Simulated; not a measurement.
# CeAg (Pm-3m): phonons and vibrational spectra

The cell of CeAg (Pm-3m) is at rest. What are its phonons? After the zone centre comes a 4×4×4 q mesh on a 12×12×12 k mesh.

Calculated with an electronic-structure code; DFT PBEsol, scalar-relativistic, plane waves, PAW.

In doubt: a part-filled 4f shell, where there is one, can sit in one of many states, so energies may not be the lowest and differences between runs may mislead; derivatives with an open 4f shell can jump between states, which bears on forces and vibrations.

### Step 1. The structure

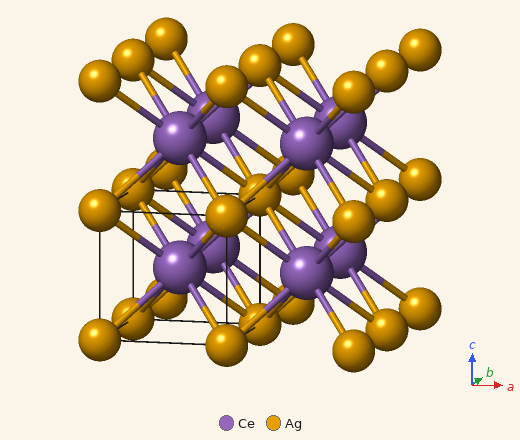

The cell as given, slightly off an axis (cerium purple, silver orange). 2×2×2 cells are drawn. Some periodic images of atoms are drawn too.

### Step 2. Zone-centre response

The cell comes from relaxations at this level that are not shown. The zone centre comes first: it holds the modes that light can see, as far as symmetry allows. No field response is asked, since the mesh shows no gap.

input.yaml

```yaml
crystal:
  lattice:
    - [3.6533761017, 0.0, 0.0]
    - [0.0, 3.6533761017, 0.0]
    - [0.0, 0.0, 3.6533761017]
  atoms:
    - { symbol: Ce, position: [0.5, 0.5, 0.5], spin: 0.93 }
    - { symbol: Ag, position: [0.0, 0.0, 0.0] }
kpoints:
  mp_grid: { grid: [12, 12, 12] }
hamiltonian:
  xc: pbesol
scf:
  occupations: { method: gaussian, width: 0.15 }
output:
  eigenvalues: true
  populations: true
magnetization:
  spin_polarized: true
phonons:
  method: dfpt
```

Started as:

```console
$ dft run input.yaml --threads 8 --pin off --max-ram 14336MiB --backend cpu --events-out ev --progress --plain --runs-dir out
```

Numbers of over 12 decimals in the logs are rounded to 6 here.

Log:

```text
Warning: where an SCF of this run starts from atoms to list the orders of its open shells, Ce (site 0, from 0) starts with 0.97 μB on its 4f shell, in the place of the 0.93 μB that the deck gives it: an open f shell starts with all that it can hold by Hund's first rule. To start from spheres of the given moment, type scf.initial_density.shell_occupations: []
Ce: projections on atomic orbitals take those of the free atom [Kr 4d10] 4f1 5s2 5p6 5d1 6s2, of charge +0.00 (hamiltonian.pseudopotentials.projection_atoms); the dataset's partial waves leave at most 1.4e-5 of an orbital's norm unspanned inside its sphere
band count auto-derived: 26 (N_el = 31.0; filled up to band 16; 20 by the electrons, moments and atoms)
Engine: dft, aarch64-unknown-linux-gnu
Pseudopotentials: kind: paw
Pseudopotential: Ce, paw, valence charge 12, recommended cutoff 420 eV (normal), Ce.paw
Pseudopotential: Ag, paw, valence charge 19, recommended cutoff 420 eV (normal), Ag.paw
Functional definition: PBEsol
  exchange = pbesol_x
  correlation = pbesol_c
Crystal: 2 atoms, lattice volume = 48.762 Å³
Basis set: ecut = 420 eV, 949 PW (Γ), exchange–correlation on 50×50×50 points (8 copies of the dense FFT grid, shifted against one another)
Bands: 26, of which v1, the nominal top of the filled ones, is band 16 counted from 1 (15 counted from 0)
Symmetry: 48 space group operations
Space group: Pm-3m (ITA 221), of the structure as read, at distance tolerance 3.7e-5 Å
Magnetic group: BNS 221.92 (UNI 1594), of the structure as read, at distance tolerance 3.7e-5 Å
k-points: 84 of 1728
Non-local potential: Ce, projectors of the file, l = 0: 3, l = 1: 2, l = 2: 2, l = 3: 3
Non-local potential: Ag, projectors of the file, l = 0: 3, l = 1: 2, l = 2: 2, l = 3: 1
PAW form: soft (Blöchl's): semilocal exchange-correlation on the pseudo side does not see the compensation charge
PAW frozen core: Ce, regenerated for the run's functional, and the local potential with it (the file was generated under x = pbe(κ = 0.804, μ = 0.219515), c = pbe(β = 0.066725))
PAW frozen core: Ag, regenerated for the run's functional, and the local potential with it (the file was generated under x = pbe(κ = 0.804, μ = 0.219515), c = pbe(β = 0.066725))
PAW one-centre angular grid: Ce, 590 points (default); XC on 64 Gauss nodes
PAW one-centre angular grid: Ag, 590 points (default); XC on 64 Gauss nodes
Initial density: superposition of atomic densities (chi_scale 0.1, normalization cell, long waves kept (reshape's long-wave potential 0.00 eV rms))
Starting moments: Σ|m| = 0.93 μB on 1 of 2 sites
Initial wavefunctions: pseudopotential atomic-orbital guess
Functional: x = pbesol(κ = 0.804, μ = 0.123457), c = pbesol(β = 0.046)
SCF 1 converged in 13 iterations: F = -14007.059772 eV  dr2 = 1.06e-8
  greatest PAW one-centre occupation: 1.001 electrons in one spin orbital (limit 2), on the Ag atom at site 1 (counted from 0), in its partial waves of l = 0
a single point of the input's cell can leave the moments in the input for a lower state (scf.lower_state_search): this run first made a single point of its cell. This run's own SCFs start from the density of the state that the single point found, with the moments in the input. The single point stayed on the moments in the input.
k-points: 196 of 1728 (irreducible under 8 space group operations, time reversal used)
Initial density: read from a saved state, or passed on in memory by an earlier SCF of this step, an earlier step, the calling program or the single point that the run made first
Stability of the state it starts from, as read at its close in the collinear treatment: not read negative (Ritz values of 1 − χ₀K, real part plus size of imaginary part, from 0.57 to 0.63, by its mixing steps under the symmetry group of the SCF that read it); its run was given moments
Starting moments: Σ|m| = 0.93 μB on 1 of 2 sites; this step starts from the density that it was given
iter 1 solved again at ethr=7.18e-10 eV; its pass at ethr=3.10e-3 eV (dr2=2.23e-7 eV) is discarded
SCF iter   1: F=—  HF=-14007.059772 eV  |F-HF|=—  |Δ(HF+E_count)|=         —  Δρ=4.74e-7 (↑3.85e-7 ↓4.74e-7)  dr2=2.11e-10  dr2_m=2.61e-11  M=1.012 μB ∫|m|=1.016 μB  β_m=0.65  ethr=7.18e-10  ⟨swp⟩=5.2  Hψ=82182  notcnv=0
preconditioner: auto → Kerker (q_TF=auto, 2.530 Å⁻¹)  [metal: Δε(μ)=0.001 eV  Ē_g=9.146 eV  σ=0.150 eV  W_gap=0.01  n_scr=18 (ndim 8)  ℏωp=24.4 eV  f_vac=0.004  D(μ)=7.96/eV (n_scr^D=122)]
spin=Collinear: Kerker preconditioning applied to the charge; magnetization (m = ρ↑ − ρ↓) channel mixes plain (no charge-response kernel on spin).
SCF iter   2: F=—  HF=-14007.059772 eV  |F-HF|=—  |Δ(HF+E_count)|=   6.05e-7  Δρ=1.65e-7 (↑1.65e-7 ↓1.60e-7)  dr2=5.05e-11  dr2_m=1.87e-12  M=1.012 μB ∫|m|=1.016 μB  β_m=0.51  ethr=1.00e-12  ⟨swp⟩=3.0  Hψ=19022  notcnv=0
SCF iter   3: F=—  HF=-14007.059772 eV  |F-HF|=—  |Δ(HF+E_count)|=  3.64e-12  Δρ=1.34e-7 (↑1.34e-7 ↓9.50e-8)  dr2=2.18e-11  dr2_m=1.19e-12  M=1.012 μB ∫|m|=1.016 μB  β_m=0.75  ethr=1.00e-12  ⟨swp⟩=1.0  Hψ=10192  notcnv=0
SCF iter   4: F=—  HF=-14007.059772 eV  |F-HF|=—  |Δ(HF+E_count)|=  3.09e-11  Δρ=6.01e-8 (↑6.01e-8 ↓2.61e-8)  dr2=2.72e-12  dr2_m=2.57e-13  M=1.012 μB ∫|m|=1.016 μB  β_m=0.88  ethr=1.00e-12  ⟨swp⟩=1.2  Hψ=10260  notcnv=0
SCF iter   5: F=-14007.059772 eV  HF=-14007.059772 eV  |F-HF|=0.00e0  |Δ(HF+E_count)|=  1.82e-12  Δρ=1.05e-8 (↑1.05e-8 ↓9.90e-9)  dr2=1.22e-13  dr2_m=5.75e-15  M=1.012 μB ∫|m|=1.016 μB  ethr=1.00e-12  ⟨swp⟩=4.5  Hψ=40584  notcnv=0
SCF 2 converged in 5 iterations: F = -14007.059772 eV  dr2 = 1.22e-13
DFPT response loops at Γ: preconditioner auto → Kerker (q_TF=auto, 2.530 Å⁻¹) (partly filled bands, converged f_vac=0.004); β = 1.00, the filter's whole step (`scf.mixing.beta` (0.30) is not read by the response loops under this deck's `scf.mixing.preconditioner`; to damp them name `kerker` or `kerker_dos`, under which they read `scf.mixing.beta`, and type it under 1.00, their step now; both keys bind the ground state too); Broyden in place of MSR1
SCF converged after 5 iterations
Magnetization: 1.0125 μB (16.0062 up, 14.9938 down)
Absolute magnetization: 1.0185 μB (∫|ρ↑−ρ↓|, with the PAW one-centre terms)
Spin contamination: 0.0092 ħ² per cell (⟨S²⟩ above its minimum at these occupations)
Per-site moments (μB) at R_I (Å): [(0.844463, 1.305116), (0.015633, 1.305116)]
Free energy (F): -14007.059772 eV
Harris-Foulkes:  -14007.059772 eV  (|F-HF|=0.00e0)
Internal energy: -14006.970206 eV  (E = F + TS)
E sigma→0 (E₀):  -14007.014989 eV
Entropy (-TS):   -0.089566 eV (-44.783 meV/atom)
Fermi energy:    14.934098 eV
--- Per-component energies (eV) ---
  E_band       = -289.116259
  E_kinetic    = 896.533987
  E_local      = -3178.359900  (includes V_loc(G=0)·N_el)
  E_nonlocal   = 44.224900
  E_hartree    = 1403.063455
  E_xc         = -404.803963
  E_vxc        = -480.763955  (∫ρ·V_xc dr)
  E_paw        = -9223.782176  (= ΣΔE_a)
  E_vpaw       = -376.878492  (= ΣTr[D̂ρ^β])
  E_aug_tail   = 0.000282  (compensation charges beyond the density's cutoff)
  E_ewald      = -3544.395826
  E_core_change = 0.549035  (= ΣΔE_core)
  E_smearing   = -0.089566  (= −TS)
  E_closure    = 0.000000  (closes the sum)
  Σ components = -14007.059772   (vs F -14007.059772, Δ=0.00e0)
--- Band table (eV; the first three rows and the last of 392) ---
  k-point 0 ↑: bands = [... 12 lower, 10.1317, 10.1317, 15.0233, 15.0233, 15.1090, 15.1090, 15.1090, 15.1105, ... 6 higher]
  k-point 1 ↑: bands = [... 12 lower, 10.1291, 10.1354, 14.9863, 15.0090, 15.1162, 15.1162, 15.1197, 15.1199, ... 6 higher]
  k-point 2 ↑: bands = [... 12 lower, 10.1230, 10.1456, 14.8990, 14.9867, 15.1297, 15.1385, 15.1385, 15.1458, ... 6 higher]
  k-point 195 ↓: bands = [... 12 lower, 10.6113, 13.1370, 13.1370, 13.1370, 14.6502, 15.6657, 15.6657, 15.6657, ... 6 higher]
--- Phonons (Γ-DFPT): 2 representative perturbations + reference, on 196 of 1728 k-points (Σ response iterations 6) ---
  k mesh reduced under 8 symmetry operations, with k and −k counted as one. Each operation leaves every solved perturbation unchanged. A smaller set is not used because it would not reduce the number of displacements times k-points to solve
  ASR residual: 1.008e-4 → 0.000e0 eV/Å²; symmetrization residual: 1.766e-6 eV/Å²
  ASR residual per site (eV/Å²): 5.59e-6 1.01e-4
  Γ frequencies (cm⁻¹): 0.00 0.00 0.00 110.19 110.19 110.19
  non-analytic LO–TO correction: not included (Born effective charges unavailable; polar crystals: no LO–TO splitting at Γ)
--- Löwdin populations: 2 sites ---
  site symbol       q [e]    m [muB]
     0     Ce     12.3417     1.0080
     1     Ag     18.5362    -0.0053
  spilling = 0.003937 (of n_electrons = 31.000000)
```

The job ended after 20 s (8 threads of Arm Neoverse V2, shared host; peak memory 1.4 GiB).

Numbers from this step:

```yaml
magnetization: 1.012 μB
absolute_magnetization: 1.018 μB
site_moments: 0.8445, 0.01563 μB
volume_per_atom: 24.38 Å³
gap_on_the_k_mesh: 0 eV
sum_rule_residual_before_enforcement: 1.01e-4 eV/Å²
point_group: m-3m
highest_optical_mode_at_the_zone_centre_no_lo_to_term: 110.2 cm⁻¹
lowest_optical_zone_centre_mode: 110.2 cm⁻¹
```

Patterns of degenerate modes are one choice out of their space. The modes at Γ (shares of kinetic energy by element, %):

| mode | frequency (cm⁻¹) | symmetry | Ce % | Ag % |
| --- | --- | --- | --- | --- |
| 1 | 0.0 | acoustic | 57 | 43 |
| 2 | 0.0 | acoustic | 57 | 43 |
| 3 | 0.0 | acoustic | 57 | 43 |
| 4 | 110.2 | T1u | 43 | 57 |
| 5 | 110.2 | T1u | 43 | 57 |
| 6 | 110.2 | T1u | 43 | 57 |

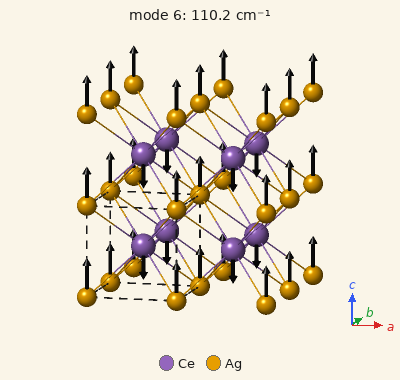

Displacement patterns of mode 6 at Γ; arrows are exaggerated. 2×2×2 cells are drawn. Some periodic images of atoms are drawn too.

Before it was imposed, the acoustic sum rule was missed by 1.0e-4 eV/Å². Small misses are needed for a sound result but don't prove that mesh and cutoff are converged. The lowest optical mode is real, 110 cm⁻¹.

### Step 3. The dispersion

Stability and thermal properties need the whole zone. Linear response on a 4×4×4 q mesh gives force constants as far as a supercell of that size would.

Edit input.yaml of step 2 so:

```diff
@@ -21 +21,8 @@
   method: dfpt
+  qmesh: [4, 4, 4]
+  temperatures: { t_max: 1000, t_step: 50 }
+  qpath:
+    path:
+      - [[0.0, 0.0, 0.0], [0.0, 0.5, 0.0], [0.5, 0.5, 0.0], [0.0, 0.0, 0.0], [0.5, 0.5, 0.5], [0.0, 0.5, 0.0]]
+      - [[0.5, 0.5, 0.5], [0.5, 0.5, 0.0]]
+    npoints: 10
```

Log:

```text
[...]
Crystal: 2 atoms, lattice volume = 48.762 Å³
Basis set: ecut = 420 eV, 949 PW (Γ), exchange–correlation on 50×50×50 points (8 copies of the dense FFT grid, shifted against one another)
Bands: 26, of which v1, the nominal top of the filled ones, is band 16 counted from 1 (15 counted from 0)
Symmetry: 48 space group operations
[...]
k-points: 84 of 1728
[...]
Starting moments: Σ|m| = 0.93 μB on 1 of 2 sites
[...]
SCF 1 converged in 13 iterations: F = -14007.059772 eV  dr2 = 1.06e-8
[...]
SCF iter   5: F=-14007.059772 eV  HF=-14007.059772 eV  |F-HF|=5.46e-12  |Δ(HF+E_count)|=  5.46e-12  Δρ=1.01e-7 (↑1.01e-7 ↓1.32e-8)  dr2=5.89e-12  dr2_m=9.60e-13  M=1.012 μB ∫|m|=1.016 μB  ethr=1.00e-12  ⟨swp⟩=4.4  Hψ=17186  notcnv=0
SCF 2 converged in 5 iterations: F = -14007.059772 eV  dr2 = 5.89e-12
[...]
SCF iter   4: F=-14007.059772 eV  HF=-14007.059772 eV  |F-HF|=0.00e0  |Δ(HF+E_count)|=    0.00e0  Δρ=3.21e-8 (↑3.21e-8 ↓1.00e-8)  dr2=8.69e-13  dr2_m=6.21e-14  M=1.012 μB ∫|m|=1.016 μB  ethr=1.00e-12  ⟨swp⟩=2.2  Hψ=10407  notcnv=0
SCF 3 converged in 4 iterations: F = -14007.059772 eV  dr2 = 8.69e-13
phonons: the bands overlap, so this run is a metal and interpolates without the dipole-dipole term. If the crystal is really an insulator or semiconductor, its LO-TO splitting is missing
NSCF: frozen V_eff on 84 k-points
[...]
DFPT response loops at q = (0, 0, 0) (fractional): preconditioner auto → Kerker (q_TF=auto, 2.530 Å⁻¹) (partly filled bands, converged f_vac=0.004); β = 1.00, the filter's whole step (`scf.mixing.beta` (0.30) is not read by the response loops under this deck's `scf.mixing.preconditioner`; to damp them name `kerker` or `kerker_dos`, under which they read `scf.mixing.beta`, and type it under 1.00, their step now; both keys bind the ground state too); Broyden in place of MSR1
[...]
SCF converged after 5 iterations
Magnetization: 1.0125 μB (16.0062 up, 14.9938 down)
Absolute magnetization: 1.0185 μB (∫|ρ↑−ρ↓|, with the PAW one-centre terms)
[...]
Per-site moments (μB) at R_I (Å): [(0.844463, 1.305116), (0.015633, 1.305116)]
Free energy (F): -14007.059772 eV
[...]
Internal energy: -14006.970206 eV  (E = F + TS)
E sigma→0 (E₀):  -14007.014989 eV
Entropy (-TS):   -0.089566 eV (-44.783 meV/atom)
Fermi energy:    14.934098 eV
[...]
--- Band table (eV; the first three rows and the last of 168) ---
  k-point 0 ↑: bands = [... 12 lower, 10.1317, 10.1317, 15.0233, 15.0233, 15.1090, 15.1090, 15.1090, 15.1105, ... 6 higher]
  k-point 1 ↑: bands = [... 12 lower, 10.1291, 10.1354, 14.9863, 15.0090, 15.1162, 15.1162, 15.1197, 15.1199, ... 6 higher]
  k-point 2 ↑: bands = [... 12 lower, 10.1230, 10.1456, 14.8990, 14.9867, 15.1297, 15.1384, 15.1384, 15.1458, ... 6 higher]
  k-point 83 ↓: bands = [... 12 lower, 10.6113, 13.1370, 13.1370, 13.1370, 14.6502, 15.6657, 15.6657, 15.6657, ... 6 higher]
--- Phonons (Γ-DFPT): 2 representative perturbations + reference (Σ response iterations 6) ---
  ASR residual: 1.186e-4 → 0.000e0 eV/Å²; symmetrization residual: 1.232e-5 eV/Å²
  ASR residual per site (eV/Å²): 6.99e-5 1.19e-4
  Γ frequencies (cm⁻¹): 0.00 0.00 0.00 110.19 110.19 110.19
--- Phonons (arbitrary-q DFPT): 10 irreducible q on the 4×4×4 mesh ---
  q = [0.0000, 0.0000, 0.0000] (star 1, of the zone-centre solve; hermiticity 9.06e-6, symmetrization 1.02e-11): -0.00 -0.00 0.00 110.19 110.19 110.19
  q = [0.0000, 0.0000, 0.2500] (star 6, 4 solved perturbations in 1848 linear systems a pass and spin channel, the states on 588 of 1728 k-point pairs; hermiticity 7.78e-6, symmetrization 2.80e-12): 39.15 39.15 53.07 98.60 103.09 103.09
[...]
q = [0.0000, 0.2500, -0.5000] (star 12, 6 solved perturbations on 588 of 1728 k-point pairs; hermiticity 1.22e-5, symmetrization 1.78e-13): -33.37 33.50 67.63 84.31 105.62 112.47
[...]
sum rule: each row above includes the acoustic sum rule's correction from the zone centre's row sums; it moved no ω² by more than (0.55 cm⁻¹)²
  mesh force constants: q→R imaginary residual 4.91e-18; ASR residual 1.186e-4 → 0.000e0 eV/Å²; symmetrization residual 1.332e-15 eV/Å²
  interpolated dispersion: 62 rows × 6 modes
  density of states and harmonic sums: on the 20×20×20 q-mesh, interpolated from the force constants of a 4×4×4 supercell (no non-analytic term)
  largest difference from the sums on the solved wave vectors: F 1.32e-2 eV, S 1.94e-5 and C_V 6.20e-6 eV/K
  zero-point energy: 0.025217 eV/cell   skipped modes (ω ≤ 0): 207, of them read as no rigid motion or as one in doubt: 204 (7.748e-1 modes/cell left out, lowest -51.10 cm⁻¹)   left out of the sums: 1.29e-1 of the cell's modes: C_V's classical limit lies that fraction below 3 k_B per atom; for a crystal, a wire or a layer, F and S can be off by more, and a phonons.interpolated_qmesh denser along its periods is the remedy for the sampling
--- Löwdin populations: 2 sites ---
  site symbol       q [e]    m [muB]
     0     Ce     12.3417     1.0080
     1     Ag     18.5362    -0.0053
  spilling = 0.003937 (of n_electrons = 31.000000)
```

Wall time 9.2 min (8 threads); peak memory 5.6 GiB; 70 min of CPU time.

Numbers from this step:

| Quantity | Value |
| --- | --- |
| sum-rule residual before enforcement | 1.19e-4 eV/Å² |
| lowest frequency on the path | -51.10 cm⁻¹ |
| highest frequency on the path or at a solved wavevector | 117.2 cm⁻¹ |
| lowest mode on the q mesh (acoustic modes at Γ apart) | -51.1 cm⁻¹ |

(Part 1 of 2 ends here.)

[Logs are printed without paths, hosts, clocks, repeated set-up lines and the standing remarks that a program may print on its own settings, such as how far it seeks lower states.]

[Hosts, paths, dates, database ids (printed as entryN), source tags and the programs' standing remarks are cut or masked in the printed files.]
